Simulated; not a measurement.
**C2H4AlF3O: inputs that go wrong**

3 inputs were typed for C2H4AlF3O. Each is run as it stands; the log then has to tell whether the result can be used.

The runs use an electronic-structure code, Gaussian basis; the settings change from run to run.

## (1) The geometry

An earlier PBE0-D4 in a triple-zeta def2 set relaxation fixed the geometry.

SMILES `FC(F)(F)C[O][AlH2]`, 11 atoms, charge 0, spin multiplicity 1.

Atoms are counted from 1 here; the program's logs count them from 0.

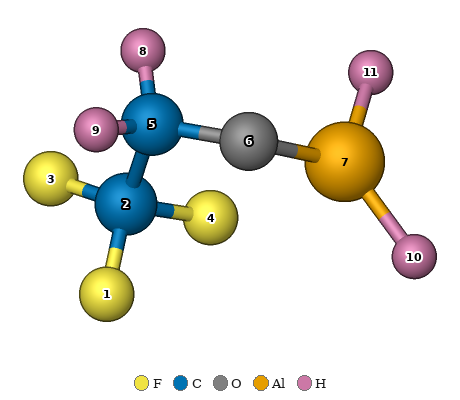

The structure; fluorine yellow, carbon blue, oxygen grey, aluminium amber, hydrogen pink; atoms are numbered from 1 in the order of the file.

As a file:

```tsv
atom	x (Å)	y (Å)	z (Å)
F1	0.7790	-0.7537	1.8574
C2	0.0027	-0.9354	0.8014
F3	-0.5853	-2.1153	0.9058
F4	0.8717	-1.0235	-0.2882
C5	-0.9546	0.2115	0.5328
O6	-0.2509	1.2720	0.0041
Al7	0.8439	0.9758	-1.3105
H8	-1.7332	-0.1775	-0.1400
H9	-1.4277	0.4750	1.4853
H10	2.2951	1.5729	-1.1630
H11	0.2243	0.4415	-2.6644
```

## (2) Input 1

Contents of in.yaml:

```yaml
crystal:
  periodic: [false, false, false]
  atoms:
    - {symbol: F, position_ang: [0.779035, -0.753727, 1.857392]}
    - {symbol: C, position_ang: [0.002688, -0.935435, 0.801415]}
    - {symbol: F, position_ang: [-0.585271, -2.115324, 0.905812]}
    - {symbol: F, position_ang: [0.871735, -1.023507, -0.288240]}
    - {symbol: C, position_ang: [-0.954607, 0.211454, 0.532797]}
    - {symbol: O, position_ang: [-0.250883, 1.271998, 0.004102]}
    - {symbol: Al, position_ang: [0.843939, 0.975804, -1.310510]}
    - {symbol: H, position_ang: [-1.733237, -0.177455, -0.139974]}
    - {symbol: H, position_ang: [-1.427699, 0.474982, 1.485319]}
    - {symbol: H, position_ang: [2.295129, 1.572855, -1.163049]}
    - {symbol: H, position_ang: [0.224275, 0.441456, -2.664362]}
basis:
  gaussian: {orbitals: pcseg-2}
hamiltonian: {xc: {name: HF}, dispersion: d2}
output: {forces: true}
```

Command:

```bash
> dft run in.yaml --threads 4 --pin off --events-out ev --progress --plain --max-ram 11315MiB
```

What it wrote:

```text
Error: YAML parse error: error: line 17 column 43: hamiltonian.dispersion: `d2` is not `none`, `rvv10`, `d3bj`, `d3bjatm`, `d4` or a map `{method: …, s8: …, a1: …, a2_bohr: …}` (numbers without units, a2 in bohr) or `{method: …, functional: …}`
  --> <input>:17:43
   |
15 | basis:
16 |   gaussian: {orbitals: pcseg-2}
17 | hamiltonian: {xc: {name: HF}, dispersion: d2}
   |                                           ^ hamiltonian.dispersion: `d2` is not `none`, `rvv10`, `d3bj`, `d3bjatm`, `d4` or a map `{method: …, s8: …, a1: …, a2_bohr: …}` (numbers without units, a2 in bohr) or `{method: …, functional: …}`
18 | output: {forces: true}
   |
```

It took 0.05 s on 4 threads of Arm Neoverse V1, shared host.

What is wrong: Refused before any calculation. d2 isn't among the dispersion terms that the program offers. Cure: name d3bj, d3bjatm, d4 or rvv10, or leave the key out.

## (3) Input 2

Contents of in.yaml:

```yaml
crystal:
  periodic: [false, false, false]
  atoms:
    - {symbol: F, position_ang: [0.705050, -0.833775, 1.883630]}
    - {symbol: C, position_ang: [0.104002, -0.974200, 0.831353]}
    - {symbol: F, position_ang: [-0.622453, -1.992512, 0.990044]}
    - {symbol: F, position_ang: [0.951660, -0.991814, -0.364343]}
    - {symbol: C, position_ang: [-1.014980, 0.340743, 0.594456]}
    - {symbol: O, position_ang: [-0.288951, 1.304485, -0.115285]}
    - {symbol: Al, position_ang: [0.892281, 0.945850, -1.393040]}
    - {symbol: H, position_ang: [-1.762878, -0.243474, 0.011398]}
    - {symbol: H, position_ang: [-1.483128, 0.440381, 1.461742]}
    - {symbol: H, position_ang: [2.330524, 1.525606, -1.236827]}
    - {symbol: H, position_ang: [0.279021, 0.474718, -2.654205]}
basis:
  gaussian: {orbitals: "6-311G**"}
hamiltonian: {xc: {name: revPBE}}
accuracy: high
```

The command is unchanged.

What it wrote:

```text
Error: <dir> can't be read: No such file or directory (os error 2)
```

Wall time 0.05 s (4 threads of Arm Neoverse V1, shared host).

**Diagnosis.** Nothing was computed: the input was turned down at the start. The line that matters: «<dir> can't be read: No such file or directory (os error 2)» No basis of that name is known. The cure: name a listed orbital basis. Its coordinates are also moved off the relaxed structure.

## (4) Input 3

Contents of in.yaml:

```yaml
crystal:
  periodic: [false, false, false]
  atoms:
    - {symbol: F, position_ang: [0.779035, -0.753727, 1.857392]}
    - {symbol: C, position_ang: [0.002688, -0.935435, 0.801415]}
    - {symbol: F, position_ang: [-0.585271, -2.115324, 0.905812]}
    - {symbol: F, position_ang: [0.871735, -1.023507, -0.288240]}
    - {symbol: C, position_ang: [-0.954607, 0.211454, 0.532797]}
    - {symbol: O, position_ang: [-0.250883, 1.271998, 0.004102]}
    - {symbol: Al, position_ang: [0.843939, 0.975804, -1.310510]}
    - {symbol: H, position_ang: [-1.733237, -0.177455, -0.139974]}
    - {symbol: H, position_ang: [2.345129, 1.622855, -1.113049]}
    - {symbol: H, position_ang: [2.295129, 1.572855, -1.163049]}
    - {symbol: H, position_ang: [0.224275, 0.441456, -2.664362]}
basis:
  gaussian: {orbitals: def2-TZVPP}
total_charge: -1
magnetization: {spin_polarized: true, initial_magnetization: 1}
hamiltonian: {xc: {name: revPBE0}, dispersion: d3bj, pseudopotentials: {relativity: scalar}}
output: {forces: true}
```

The command is unchanged.

What it wrote:

```text
Functional definition: revPBE0
  name "revPBE0"
  cite "Zhang & Yang, Phys. Rev. Lett. 80, 890 (1998) doi:10.1103/PhysRevLett.80.890"
  cite "Adamo & Barone, J. Chem. Phys. 110, 6158 (1999) doi:10.1063/1.478522"
  cite "Perdew, Burke & Ernzerhof, Phys. Rev. Lett. 77, 3865 (1996) doi:10.1103/PhysRevLett.77.3865"
  parameter a = 0.25
  parameter kappa = 1.245
  parameter beta = 0.06672455060314922
  exchange = (1 - a)*pbe_x(kappa = kappa, mu = beta*pi^2/3) + a*exact_x
  correlation = pbe_c(beta = beta)
1515 factors; their error is unknown
mean field evaluation 1: about -18816.9972 eV, gradient 4.2e1 eV
mean field evaluation 2: about -18777.4025 eV, gradient 9.1e1 eV
mean field evaluation 4: about -18824.6363 eV, gradient 6.0e0 eV
mean field evaluation 8: about -18824.8459 eV, gradient 3.1e-1 eV
mean field evaluation 16: about -18824.8976 eV, gradient 3.7e-2 eV
mean field evaluation 32: about -18824.9103 eV, gradient 7.2e-2 eV
mean field evaluation 64: about -18824.8475 eV, gradient 1.3e0 eV
mean field -18824.91041337 eV, -691.8026977087 hartree, gradient 1.5e-5 eV, S^2 0.793753; 7 other end points of the search recorded, 0 dependent functions left out
the calculation of the forces begins
reference -18824.91045614 eV, -691.8026992806 hartree; 33, 32 occupied and 251, 252 virtual orbitals, 1515 factors
Total energy: -18825.37701683 eV, -691.8198450696 hartree
Relativity: scalar
Atom 0 at     0.779035    -0.753727     1.857392 Å, force     1.388313    -0.324409     0.857660 eV/Å
Atom 1 at     0.002688    -0.935435     0.801415 Å, force    -3.768600     3.281971    -0.671061 eV/Å
Atom 2 at    -0.585271    -2.115324     0.905812 Å, force    -0.058216    -1.140297     0.145365 eV/Å
Atom 3 at     0.871735    -1.023507    -0.288240 Å, force     1.989141    -1.217777    -0.702091 eV/Å
Atom 4 at    -0.954607     0.211454     0.532797 Å, force    -0.367284    -2.514692     1.622026 eV/Å
Atom 5 at    -0.250883     1.271998     0.004102 Å, force     1.643643     1.639412    -0.400450 eV/Å
Atom 6 at     0.843939     0.975804    -1.310510 Å, force    -3.655278     0.452502    -0.579020 eV/Å
Atom 7 at    -1.733237    -0.177455    -0.139974 Å, force     0.080095    -0.103984    -0.301221 eV/Å
Atom 8 at     2.345129     1.622855    -1.113049 Å, force  1089.193292  1088.762389  1087.550489 eV/Å
Atom 9 at     2.295129     1.572855    -1.163049 Å, force -1087.219789 -1088.487749 -1087.220139 eV/Å
Atom 10 at     0.224275     0.441456    -2.664362 Å, force     0.774682    -0.347366    -0.301558 eV/Å
Dipole moment:     1.014382    -0.759145     0.123063 e Å
```

Run time: 72 s. Hardware: 4 threads of Arm Neoverse V1, shared host; peak memory 1.7 GiB.

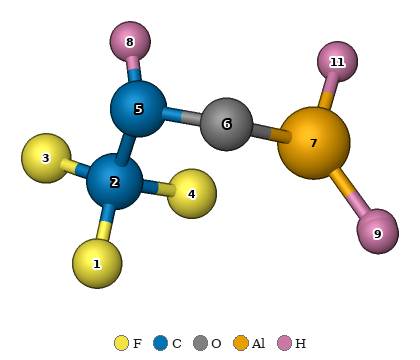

The geometry of this input.

Diagnosis: It ended without an error, which proves nothing about the input. One atom was put on top of another. The shortest distance is 0.09 Å (H9–H10), against 1.10 Å in the relaxed molecule. It also asks for charge -1 and multiplicity 2, another species or state than the molecule above. Its energy is no property of the relaxed molecule. To mend it, restore the atom's position, and set charge and spin to those of the species named.

## (5) How the tries ended

```tsv
input	level	ended	cause	time
1	HF/pcseg-2	refused	d2 isn't among the dispersion terms that the program offers	0.05 s
2	revPBE/6-311G**	refused	no basis of that name is known	0.05 s
3	revPBE0/def2-TZVPP	converged	one atom was put on top of another	72 s
```

In words: 2 refused, 1 converged. A refusal costs next to no computing time. The dangerous case is the input that converges on a wrong geometry, charge, spin, basis or grid: often only a look at the input shows it.
